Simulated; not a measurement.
# MgB2C2 (Pnnm): Sn_C, q = +1, part 2 of 3

One charge state (+1) of a substitutional impurity in MgB2C2 (Pnnm), run in a cell of 80 host atoms with 1 C taken out and 1 Sn put in.

Plane-wave PAW DFT, PBEsol; relaxation and single points of a defect supercell at fixed charge in a uniform background.

So far: Starting point; Relaxation, PBEsol.

## Step 2: Relaxation, PBEsol (continued)

Level of this step: plane-wave PAW DFT, PBEsol; relaxation of all atoms of a defect supercell at fixed charge in a uniform background.

Relaxation path:

| step | energy less that of the first step (eV) | largest force component (eV/Å) |
| --- | --- | --- |
| 1 | 0.0000 | 29.6303 |
| 2 | -14.3190 | 11.5013 |
| 3 | -21.0030 | 2.5472 |
| 4 | -21.6472 | 1.0951 |
| 5 | -21.9805 | 1.0506 |
| 6 | -22.2894 | 0.7933 |
| 7 | -22.6270 | 0.7029 |
| 8 | -22.9802 | 0.5773 |
| 9 | -23.0854 | 0.6288 |
| 10 | -23.1696 | 0.2514 |
| 11 | -23.1530 | 0.3144 |
| 12 | -23.2115 | 0.0819 |
| 13 | -23.2132 | 0.0686 |
| 14 | -23.2139 | 0.0154 |
| 15 | -23.2139 | 0.0154 |

Relaxation step 11 was tried and not accepted.

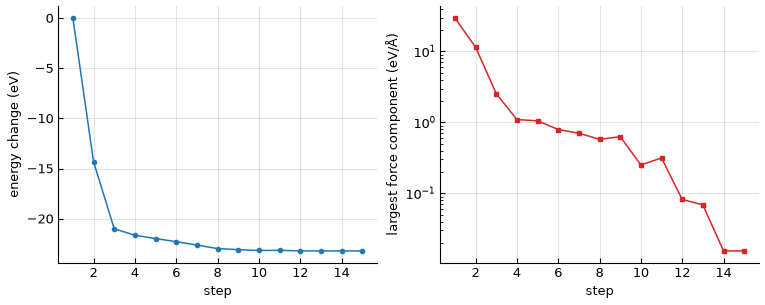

Energy and largest force along the relaxation.

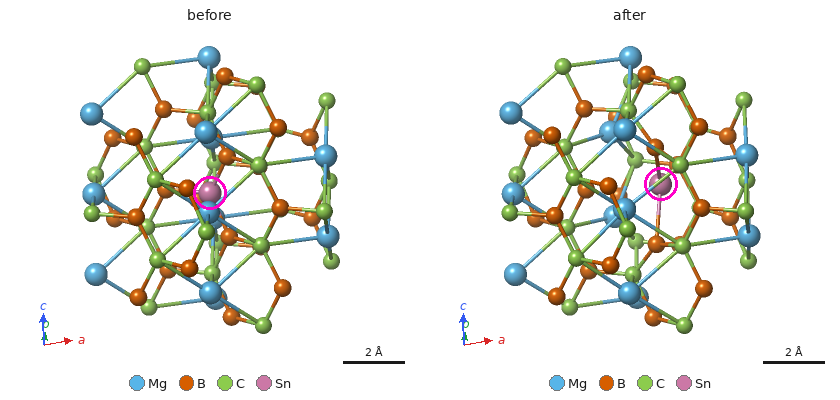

Before and after: the atoms that start within 5 Å of the centre. Sn55, which moves most, is ringed if it is among them.

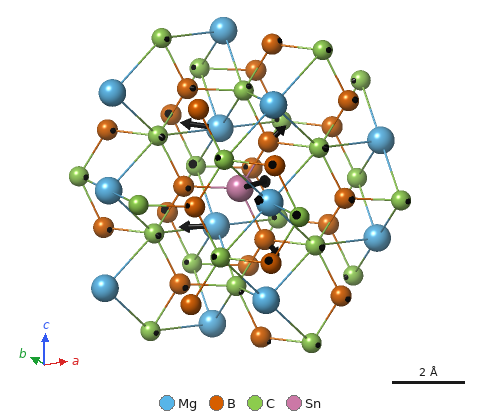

Displacements in the relaxation from the typed sites near the centre, scaled, the mean shift taken out; the longest in the cell stands for 1.26 Å.

The atoms that moved most (Å, from the sites as typed, ahead of the random displacement, the mean shift of all atoms taken out):

| atom | dx | dy | dz | length |
| --- | --- | --- | --- | --- |
| Sn55 | 0.415 | 1.193 | 0.034 | 1.263 |
| Mg64 | -0.801 | -0.040 | 0.063 | 0.804 |
| Mg44 | -0.734 | -0.023 | -0.073 | 0.738 |
| B72 | 0.295 | 0.071 | 0.306 | 0.431 |
| B52 | 0.253 | 0.050 | -0.270 | 0.373 |
| Mg42 | -0.255 | 0.161 | 0.003 | 0.301 |
| C54 | -0.114 | 0.220 | -0.004 | 0.248 |
| B69 | -0.092 | 0.210 | -0.019 | 0.230 |

The largest force component ends at 0.0154 eV/Å, within the tolerance of 0.02 eV/Å. The energy fell by 23.21 eV, counted from the randomly displaced start.

Neighbours of Sn55 at the end:

| atom | distance (Å) |
| --- | --- |
| B72 | 2.138 |
| B52 | 2.163 |
| B45 | 2.486 |
| B48 | 2.565 |
| Mg44 | 2.637 |
| Mg64 | 2.647 |
| B70 | 2.788 |
| C80 | 2.800 |
| B50 | 2.830 |
| C60 | 2.852 |

## Step 3: Single point on the relaxed structure

This run also reports how far each state near the gap is spread, and the spin density at the nuclei.

qp1_M1.point/input.yaml

```yaml
crystal:
  checkpoint: "../qp1_M1.relax.run"
  host: checkpoint
total_charge: 1
basis:
  ecutwfc: 420
  xc_grid: 2
hamiltonian:
  xc: pbesol
kpoints:
  mp_grid: { grid: [1, 1, 1], shift: [0.25, 0.25, 0.25] }
magnetization:
  spin_polarized: true
  initial_magnetization: 1
  spin_locking: { lock_magnetization: hard }
scf:
  occupations: { method: fixed }
  max_iter: 80
output:
  forces: true
  eigenvalues: true
  charged_corrections:
    epsilon: [10.49, 6.47, 9.37]
    static_epsilon: [15.98, 10.31, 13.23]
    defect_position: [0.497092, 0.282568, 0.625]
  eigenstates: { localisation: true }
  populations: true
  efg: {}
checkpoint:
  read: "../qp1_M1.relax.run"
  write: "../qp1_M1.point.run"
  compress: false
  write_wavefunctions: false
  write_every: 100000
```

Launch:

```bash
$ dft run input.yaml --threads 2 --pin off --max-ram 3768MiB --backend cpu --events-out ev --progress --plain --runs-dir out
```

Numbers of over 12 decimals in the logs are rounded to 6 here.

The program printed:

```text
[...]
crystal.checkpoint: the structure is that of <dir>, a `relax` run, at its step 15: its result, under pbesol at a charge of 1 e; 80 atoms read, 0 with a starting moment; crystal.structure_sha256 for this input is
Sn: output.efg is read without spin–orbit coupling, which moves field gradients at and beside such atoms by some per cent and up to a factor of two; PAW files take it under magnetization.noncollinear and magnetization.spin_orbit
[...]
Crystal: 80 atoms, lattice volume = 732.606 Å³
Basis set: ecut = 420 eV, 14317 PW (Γ), exchange–correlation on 120×120×150 points (8 copies of the dense FFT grid, shifted against one another)
Bands: 277, of which v1, the nominal top of the filled ones, is band 197 counted from 1 (196 counted from 0)
Symmetry: 1 space group operations
[...]
k-points: 1
[...]
Starting moments: Σ|m| = 1 μB on 80 of 80 sites; this step starts from the density that it was given
[...]
SCF iter   1: F=—  HF=-49088.759703 eV  |F-HF|=—  |Δ(HF+E_count)|=         —  Δρ=5.58e-7 (↑5.40e-7 ↓5.58e-7)  dr2=1.24e-8  dr2_m=8.51e-11  M=1.000 μB ∫|m|=1.086 μB  β_m=0.30  ethr=9.96e-12  ⟨swp⟩=3.0  Hψ=1312  notcnv=0
[...]
SCF iter   2: F=-49088.759703 eV  HF=-49088.759703 eV  |F-HF|=1.38e-9  |Δ(HF+E_count)|=   1.00e-9  Δρ=4.27e-7 (↑4.25e-7 ↓4.27e-7)  dr2=7.18e-9  dr2_m=4.33e-11  M=1.000 μB ∫|m|=1.086 μB  ethr=3.16e-12  ⟨swp⟩=2.0  Hψ=790  notcnv=0
SCF 1 converged in 2 iterations: F = -49088.759703 eV  dr2 = 7.18e-9
[...]
SCF converged after 2 iterations
Magnetization: 1.0000 μB (197.0000 up, 196.0000 down)
Absolute magnetization: 1.0894 μB (∫|ρ↑−ρ↓|, with the PAW one-centre terms)
[...]
Per-site moments (μB) at R_I (Å): [(0.000888768, 0.957801), (0.00115371, 0.957730), (0.000570252, 0.955887), [... 77 left out ...]
Free energy (F): -49088.759703 eV
[...]
Internal energy: -49088.759703 eV  (E = F + TS)
E sigma→0 (E₀):  -49088.759703 eV
Fermi energy:    8.728641 (↑ 8.728641, ↓ 8.553862) eV
[...]
--- Forces (eV/Å), atoms counted from 1 ---
  atom   1  Mg    -0.00224784    -0.00092078     0.00042822
  atom   2  Mg     0.00295521    -0.00103166    -0.00085998
  [... 32 atoms left out ...]
  atom  35  C     -0.00004319     0.00437608     0.00247262
  [... 6 atoms left out ...]
  atom  42  Mg     0.00249938    -0.00150419     0.00109375
  [... 1 atom left out ...]
  atom  44  Mg     0.01542042    -0.00083857     0.00351462
  atom  45  B     -0.00332380    -0.00392589    -0.00190560
  [... 6 atoms left out ...]
  atom  52  B     -0.00931891    -0.00257943    -0.00508363
  [... 2 atoms left out ...]
  atom  55  Sn    -0.01060472     0.01407771     0.00135608
  [... 1 atom left out ...]
  atom  57  C     -0.00017141     0.00296415    -0.00283506
  [... 6 atoms left out ...]
  atom  64  Mg     0.00566574    -0.00250878    -0.00906753
  [... 7 atoms left out ...]
  atom  72  B     -0.00810535    -0.00055080     0.00042594
  [... 4 atoms left out ...]
  atom  77  C      0.00206104     0.00228670     0.00436522
  [... 3 atoms left out ...]
  max |Σ_I F_I| component: 2.40e-5 eV/Å
--- PAW observables at the nuclei: V_zz in 10²¹ V/m², potentials from the cell's mean, atoms counted from 1 ---
  [... 68 lines on atoms farther from the defect left out ...]
  atom  35  C  V_zz =    +2.328541   η = 0.1672   by run symmetry: allowed
            electrostatic potential = -415.900465 V   contact ρ = 860.128940 e/Å³   contact ρ_s (e/Å³): all electrons +0.070134, valence +0.118954
  [... 12 lines on atoms farther from the defect left out ...]
  atom  42  Mg V_zz =    -0.385007   η = 0.5459   by run symmetry: allowed
[...]
atom  44  Mg V_zz =    -2.742852   η = 0.7092   by run symmetry: allowed
[...]
atom  45  B  V_zz =    +2.276592   η = 0.7766   by run symmetry: allowed
[...]
atom  52  B  V_zz =    -2.589424   η = 0.8599   by run symmetry: allowed
[...]
atom  55  Sn V_zz =   +22.345771   η = 0.6816   by run symmetry: allowed
[...]
atom  57  C  V_zz =    +1.867447   η = 0.2191   by run symmetry: allowed
[...]
atom  64  Mg V_zz =    -2.900313   η = 0.7308   by run symmetry: allowed
[...]
atom  72  B  V_zz =    +2.609008   η = 0.9708   by run symmetry: allowed
[...]
atom  77  C  V_zz =    +1.731395   η = 0.3216   by run symmetry: allowed
[...]
F Makov-Payne    = n/a  (the rows are of the electrons' constant alone; dft place-levels tells what screens the charge)
[...]
--- Band table (eV) ---
[...]
--- Löwdin populations: 80 sites ---
  site symbol       q [e]    m [muB]
     0     Mg      8.3106     0.0004
     1     Mg      8.3087     0.0006
  [... 32 atoms left out ...]
    34      C      4.5613     0.0608
  [... 6 atoms left out ...]
    41     Mg      8.3455    -0.0016
  [... 1 atom left out ...]
    43     Mg      8.3449     0.0009
    44      B      3.3702    -0.0109
  [... 6 atoms left out ...]
    51      B      3.2796     0.1104
  [... 2 atoms left out ...]
    54     Sn     13.6236     0.1641
  [... 1 atom left out ...]
    56      C      4.6525     0.0115
  [... 6 atoms left out ...]
    63     Mg      8.3475     0.0031
  [... 7 atoms left out ...]
    71      B      3.2686     0.1042
  [... 4 atoms left out ...]
    76      C      4.6570     0.0093
  [... 3 atoms left out ...]
  spilling = 0.005120 (of n_electrons = 393.000000)
```

It took 51 s on 2 threads of Arm Neoverse V1, shared host; peak memory 2.1 GiB; 99 s of CPU time.

From eigenstates.tsv, first k-point; energies on the run's zero. The participation number counts the atoms that a state is spread over, of 80; bands count from 0.

| spin | band | energy (eV) | occupation | participation | largest share on | share |
| --- | --- | --- | --- | --- | --- | --- |
| down | 190 | 7.675 | 1.00 | 48.9 | C37 | 0.05 |
| down | 191 | 7.697 | 1.00 | 38.1 | C17 | 0.08 |
| down | 192 | 7.932 | 1.00 | 53.4 | Sn55 | 0.05 |
| down | 193 | 8.002 | 1.00 | 33.6 | C60 | 0.04 |
| down | 194 | 8.470 | 1.00 | 38.8 | Sn55 | 0.09 |
| down | 195 | 8.554 | 1.00 | 22.3 | B45 | 0.13 |
| down | 196 | 8.910 | 0.00 | 23.5 | Sn55 | 0.11 |
| down | 197 | 9.761 | 0.00 | 52.6 | B32 | 0.05 |
| down | 198 | 9.855 | 0.00 | 39.6 | B45 | 0.06 |
| down | 199 | 10.004 | 0.00 | 54.2 | B45 | 0.04 |
| down | 200 | 10.208 | 0.00 | 44.7 | B11 | 0.07 |
| up | 191 | 7.675 | 1.00 | 37.1 | C17 | 0.08 |
| up | 192 | 7.899 | 1.00 | 51.3 | Sn55 | 0.05 |
| up | 193 | 7.995 | 1.00 | 32.8 | C60 | 0.04 |
| up | 194 | 8.425 | 1.00 | 40.8 | Sn55 | 0.08 |
| up | 195 | 8.511 | 1.00 | 23.3 | B45 | 0.13 |
| up | 196 | 8.729 | 1.00 | 24.7 | Sn55 | 0.11 |
| up | 197 | 9.731 | 0.00 | 52.4 | B32 | 0.04 |
| up | 198 | 9.830 | 0.00 | 39.7 | B45 | 0.06 |
| up | 199 | 9.984 | 0.00 | 53.9 | B45 | 0.04 |
| up | 200 | 10.191 | 0.00 | 44.2 | B11 | 0.07 |
| up | 201 | 10.348 | 0.00 | 53.1 | B29 | 0.07 |

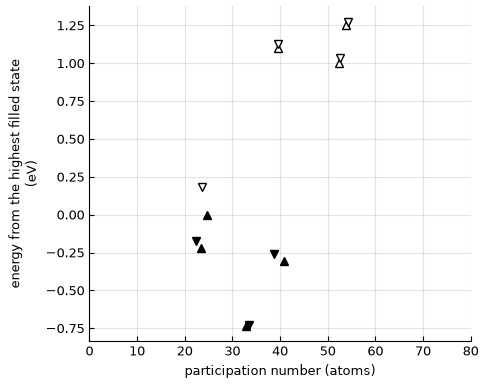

States next to the filling edge at the first k-point: energy against spread. Filled marks are occupied, open marks empty; triangles up and down are the spins.

Under PBEsol at one point at (¼, ¼, ¼), the highest filled state is spin up, spread over 25 of 80 atoms, and the lowest empty one, 0.18 eV above it, is spin down, spread over 24 of 80 atoms.

Valence electrons by atom (Löwdin), nearest atoms first, with the excess over far atoms of the same element, which can also hold differences between inequivalent host sites (the log counts sites from 0):

| atom | distance from the centre (Å) | electrons | excess |
| --- | --- | --- | --- |
| Sn55 | 1.26 | 13.624 | - |
| B45 | 1.52 | 3.370 | 0.243 |
| B52 | 1.96 | 3.280 | 0.152 |
| B72 | 2.00 | 3.269 | 0.141 |
| Mg42 | 2.13 | 8.345 | 0.034 |
| C77 | 2.66 | 4.657 | 0.020 |
| C57 | 2.67 | 4.653 | 0.016 |
| Mg44 | 2.74 | 8.345 | 0.034 |

The atoms' spheres hold 0.39 of the 1 μB, none over 0.04 μB.

Isotropic hyperfine couplings from the contact spin densities (Fermi contact term with core polarisation, no dipolar part), the largest:

| atom | isotope | distance from the centre (Å) | contact spin density (e/Å³) | A (MHz) |
| --- | --- | --- | --- | --- |
| Sn55 | 119Sn | 1.26 | -0.361 | 89.8 |
| C35 | 13C | 2.83 | 0.0701 | 11.7 |
| C75 | 13C | 2.83 | 0.0680 | 11.3 |
| B32 | 11B | 4.29 | 0.0472 | 10.0 |
| B12 | 11B | 4.29 | 0.0440 | 9.4 |
| B66 | 11B | 4.28 | 0.0407 | 8.7 |
| B26 | 11B | 4.27 | 0.0401 | 8.5 |
| C15 | 13C | 5.53 | 0.0451 | 7.5 |
| C60 | 13C | 3.92 | 0.0406 | 6.8 |
| B52 | 11B | 1.96 | 0.0234 | 5.0 |

## Step 4: A variation

The first relaxation is repeated from another random start, with a change in its input.

qp1_M1.try0/input.yaml

```yaml
crystal:
  lattice:
    - [4.61704894, 7.17101119, 0.0]
    - [-4.61704894, 7.17101119, 0.0]
    - [0.0, 0.0, 2.76589616]
  atoms:
    - { symbol: Mg, position: [0.0, 0.5, 0.5] }
    - { symbol: Mg, position: [0.5, 0.0, 0.5] }
    - { symbol: Mg, position: [0.0, 0.0, 0.0] }
    - { symbol: Mg, position: [0.5, 0.5, 0.0] }
    - { symbol: B, position: [0.30686491, 0.42274144, 0.5] }
    - { symbol: B, position: [0.80686491, 0.92274144, 0.5] }
    - { symbol: B, position: [0.19313509, 0.07725856, 0.5] }
    - { symbol: B, position: [0.69313509, 0.57725856, 0.5] }
    - { symbol: B, position: [0.42274144, 0.80686491, 0.0] }
    - { symbol: B, position: [0.92274144, 0.30686491, 0.0] }
    - { symbol: B, position: [0.07725856, 0.69313509, 0.0] }
    - { symbol: B, position: [0.57725856, 0.19313509, 0.0] }
    - { symbol: C, position: [0.00257364, 0.21824658, 0.5] }
    - { symbol: C, position: [0.50257364, 0.71824658, 0.5] }
    - { symbol: C, position: [0.49742636, 0.28175342, 0.5] }
    - { symbol: C, position: [0.99742636, 0.78175342, 0.5] }
    - { symbol: C, position: [0.21824658, 0.50257364, 0.0] }
    - { symbol: C, position: [0.71824658, 0.00257364, 0.0] }
    - { symbol: C, position: [0.28175342, 0.99742636, 0.0] }
    - { symbol: C, position: [0.78175342, 0.49742636, 0.0] }
  supercell: [1, 1, 4]
  defects: [{ substitution: { at: 54, symbol: Sn } }]
total_charge: 1
basis:
  ecutwfc: 420
  xc_grid: 2
hamiltonian:
  xc: pbesol
kpoints:
  mp_grid: { grid: [1, 1, 1], shift: [0.25, 0.25, 0.25] }
magnetization:
  spin_polarized: true
  initial_magnetization: 3
  spin_locking: { lock_magnetization: hard }
scf:
  occupations: { method: fixed }
  max_iter: 80
output:
  forces: true
  charged_corrections:
    epsilon: [10.49, 6.47, 9.37]
    static_epsilon: [15.98, 10.31, 13.23]
    defect_position: [0.497092, 0.282568, 0.625]
relax:
  f_tol: 0.02
  max_steps: 40
  random_displacement: { seed: 2894 }
```

The program printed:

```text
[...]
Crystal: 80 atoms, lattice volume = 732.606 Å³
Basis set: ecut = 420 eV, 14317 PW (Γ), exchange–correlation on 120×120×150 points (8 copies of the dense FFT grid, shifted against one another)
Bands: 278, of which v1, the nominal top of the filled ones, is band 197 counted from 1 (196 counted from 0)
Symmetry: 1 space group operations
k-points: 1
[...]
Starting moments: Σ|m| = 3 μB on 80 of 80 sites
[...]
SCF iter   1: F=—  HF=-49106.553905 eV  |F-HF|=—  |Δ(HF+E_count)|=         —  Δρ=5.71e-2 (↑5.60e-2 ↓5.71e-2)  dr2=1.17e2  dr2_m=1.33e-1  M=3.000 μB ∫|m|=3.000 μB  β_m=0.30  ethr=3.10e-3  ⟨swp⟩=5.0  Hψ=1914  notcnv=0  defer=150
[...]
SCF iter  11: F=-49067.832430 eV  HF=-49067.832430 eV  |F-HF|=1.96e-7  |Δ(HF+E_count)|=   1.40e-6  Δρ=4.93e-6 (↑4.54e-6 ↓4.93e-6)  dr2=7.50e-7  dr2_m=1.01e-8  M=3.000 μB ∫|m|=3.020 μB  ethr=2.54e-9  ⟨swp⟩=4.0  Hψ=1250  notcnv=0
SCF 1 converged in 11 iterations: F = -49067.832430 eV  dr2 = 7.50e-7
[...]
relax step   1: F+E_penalty+E_count = -49067.83243033 eV  Δ(F+E_penalty+E_count) = +0.000e0 eV  max|allowed force component| = 2.392e1 eV/Å  Δτ_max = 0.0000 Å  (11 SCF iters, dr2 threshold 1.00e-5 eV, accepted)
[...]
relax step   2: F+E_penalty+E_count = -49079.82218811 eV  Δ(F+E_penalty+E_count) = -1.199e1 eV  max|allowed force component| = 9.260e0 eV/Å  Δτ_max = 0.1954 Å  (7 SCF iters, dr2 threshold 1.00e-4 eV, accepted)
[...]
relax step   5: F+E_penalty+E_count = -49086.62683704 eV  Δ(F+E_penalty+E_count) = -3.792e-1 eV  max|allowed force component| = 9.149e-1 eV/Å  Δτ_max = 0.2000 Å  (6 SCF iters, dr2 threshold 8.60e-5 eV, accepted)
[...]
relax step  10: F+E_penalty+E_count = -49087.67874272 eV  Δ(F+E_penalty+E_count) = -6.416e-2 eV  max|allowed force component| = 3.139e-1 eV/Å  Δτ_max = 0.1949 Å  (9 SCF iters, dr2 threshold 4.05e-5 eV, accepted)
[...]
relax step  15: F+E_penalty+E_count = -49087.77740911 eV  Δ(F+E_penalty+E_count) = -5.976e-3 eV  max|allowed force component| = 8.571e-2 eV/Å  Δτ_max = 0.0347 Å  (7 SCF iters, dr2 threshold 2.64e-5 eV, accepted)
[...]
relax step  20: F+E_penalty+E_count = -49087.79431755 eV  Δ(F+E_penalty+E_count) = +7.173e-3 eV  max|allowed force component| = 1.277e-1 eV/Å  Δτ_max = 0.0512 Å  (8 SCF iters, dr2 threshold 1.03e-6 eV, rejected (line search))
[...]
relax step  22: F+E_penalty+E_count = -49087.80330105 eV  Δ(F+E_penalty+E_count) = -2.054e-4 eV  max|allowed force component| = 1.556e-2 eV/Å  Δτ_max = 0.0059 Å  (8 SCF iters, accepted)
NSCF: frozen V_eff on 1 k-points
[...]
SCF converged after 8 iterations
Stability checked in part: among states of this total moment the steps that led to this state did not find it unstable. No probe was made; neither looks for a lower state of another moment (fixed_total_moment; see scf.lower_state_search)
Magnetization: 3.0000 μB (198.0000 up, 195.0000 down)
Absolute magnetization: 3.0737 μB (∫|ρ↑−ρ↓|, with the PAW one-centre terms)
[...]
Per-site moments (μB) at R_I (Å): [(0.00380168, 0.952954), (0.00376437, 0.952131), (0.00197375, 0.951242), [... 77 left out ...]
Free energy (F): -49087.803301 eV
[...]
Internal energy: -49087.803301 eV  (E = F + TS)
E sigma→0 (E₀):  -49087.803301 eV
Fermi energy:    9.321617 (↑ 9.632591, ↓ 8.508309) eV
[...]
--- Forces (eV/Å), atoms counted from 1 ---
  atom   1  Mg     0.00091761    -0.00426388    -0.00109827
  atom   2  Mg    -0.00051107    -0.00441659    -0.00022917
  [... 39 atoms left out ...]
  atom  42  Mg     0.00217009    -0.01096491    -0.00043716
  [... 1 atom left out ...]
  atom  44  Mg    -0.00313461     0.01236766    -0.00188056
  atom  45  B     -0.00388521    -0.00687384     0.00324617
  [... 6 atoms left out ...]
  atom  52  B      0.01556043     0.00410242    -0.00915259
  [... 2 atoms left out ...]
  atom  55  Sn    -0.01068933     0.00666919     0.00790719
  [... 1 atom left out ...]
  atom  57  C      0.00095111     0.00006999    -0.00479671
  [... 6 atoms left out ...]
  atom  64  Mg    -0.00646787     0.01083738     0.00289093
  [... 7 atoms left out ...]
  atom  72  B     -0.00448006     0.00828681    -0.01356092
  [... 4 atoms left out ...]
  atom  77  C     -0.00471791    -0.00054271     0.00070928
  atom  78  C      0.00855024     0.00024817     0.01117413
  [... 2 atoms left out ...]
  max |Σ_I F_I| component: 5.96e-6 eV/Å
[...]
--- Band table (eV) ---
[...]
--- Relaxed structure (22 steps of the walk, 20 accepted, 0 SCFs on fresh bases) ---
  F+E_penalty+E_count = -49087.80330105 eV   max|allowed force component| = 1.556e-2 eV/Å
  atoms:
    - { symbol: Mg, position: [-0.004952, 0.499798, 0.124348] }
    - { symbol: Mg, position: [0.499978, -0.005894, 0.124817] }
    [... 39 atoms left out ...]
    - { symbol: Mg, position: [0.484538, 0.033788, 0.625006] }
    [... 1 atom left out ...]
    - { symbol: Mg, position: [0.443426, 0.544281, 0.494517] }
    - { symbol: B, position: [0.297119, 0.400553, 0.623563] }
    [... 6 atoms left out ...]
    - { symbol: B, position: [0.592405, 0.181224, 0.477796] }
    [... 2 atoms left out ...]
    - { symbol: Sn, position: [0.693588, 0.291445, 0.626200] }
    [... 1 atom left out ...]
    - { symbol: C, position: [0.218029, 0.486106, 0.499136] }
    [... 6 atoms left out ...]
    - { symbol: Mg, position: [0.440918, 0.545506, 0.754372] }
    [... 7 atoms left out ...]
    - { symbol: B, position: [0.598409, 0.180831, 0.775062] }
    [... 4 atoms left out ...]
    - { symbol: C, position: [0.217326, 0.484439, 0.749060] }
    - { symbol: C, position: [0.724330, -0.006365, 0.749975] }
    [... 2 atoms left out ...]
```

Run time: 15 min. Hardware: 2 threads; peak memory 2.2 GiB.

The change under test: higher spin. Keys that steer the run, such as step limits, occupations and the start, can differ too, as the input shows.

The steps of the relaxation:

| step | energy less that of the first step (eV) | largest force component (eV/Å) |
| --- | --- | --- |
| 1 | 0.0000 | 23.9243 |
| 2 | -11.9898 | 9.2598 |
| 3 | -17.5121 | 2.6652 |
| 4 | -18.4152 | 1.0186 |
| 5 | -18.7944 | 0.9149 |
| 6 | -19.0980 | 0.6011 |
| 7 | -19.3672 | 0.5671 |
| 8 | -19.6195 | 0.5602 |
| 9 | -19.7822 | 0.3359 |
| 10 | -19.8463 | 0.3139 |
| 11 | -19.8955 | 0.1863 |
| 12 | -19.8898 | 0.4586 |
| 13 | -19.9262 | 0.2139 |
| 14 | -19.9390 | 0.1864 |
| 15 | -19.9450 | 0.0857 |
| 16 | -19.9507 | 0.1456 |
| 17 | -19.9597 | 0.1000 |
| 18 | -19.9653 | 0.0709 |
| 19 | -19.9691 | 0.0478 |
| 20 | -19.9619 | 0.1277 |
| 21 | -19.9707 | 0.0204 |
| 22 | -19.9709 | 0.0156 |

Relaxation steps 12, 20 were tried and not accepted.

The atoms that moved most (Å, from the sites as typed, ahead of the random displacement, the mean shift of all atoms taken out):

| atom | dx | dy | dz | length |
| --- | --- | --- | --- | --- |
| Sn55 | 0.860 | 1.474 | 0.018 | 1.706 |
| Mg64 | -0.484 | -0.100 | 0.053 | 0.497 |
| Mg44 | -0.467 | -0.090 | -0.056 | 0.479 |
| B72 | 0.153 | 0.061 | 0.282 | 0.327 |
| B52 | 0.123 | 0.021 | -0.241 | 0.272 |
| Mg42 | -0.229 | 0.129 | 0.005 | 0.263 |
| B45 | 0.056 | -0.231 | -0.011 | 0.238 |
| C77 | 0.078 | -0.139 | -0.006 | 0.160 |

With the change (higher spin) the relaxation ends 0.956 eV above the first.

The relaxation ends 250 meV an atom lower than the displaced start, with a largest force component of 0.016 eV/Å.

(Part 2 of 3 ends here.)

[Logs are printed without paths, hosts, clocks, repeated set-up lines and the standing remarks that a program may print on its own settings, such as how far it seeks lower states.]

[Hosts, paths, dates, database ids (printed as entryN), source tags and the programs' standing remarks are cut or masked in the printed files.]

[A defect's name tells the site on which it was built; relaxed atoms can leave that site.]

[For some hosts the program warned that the k-mesh of the response run may be too coarse for force constants and the static dielectric constant; such warnings are not shown here.]
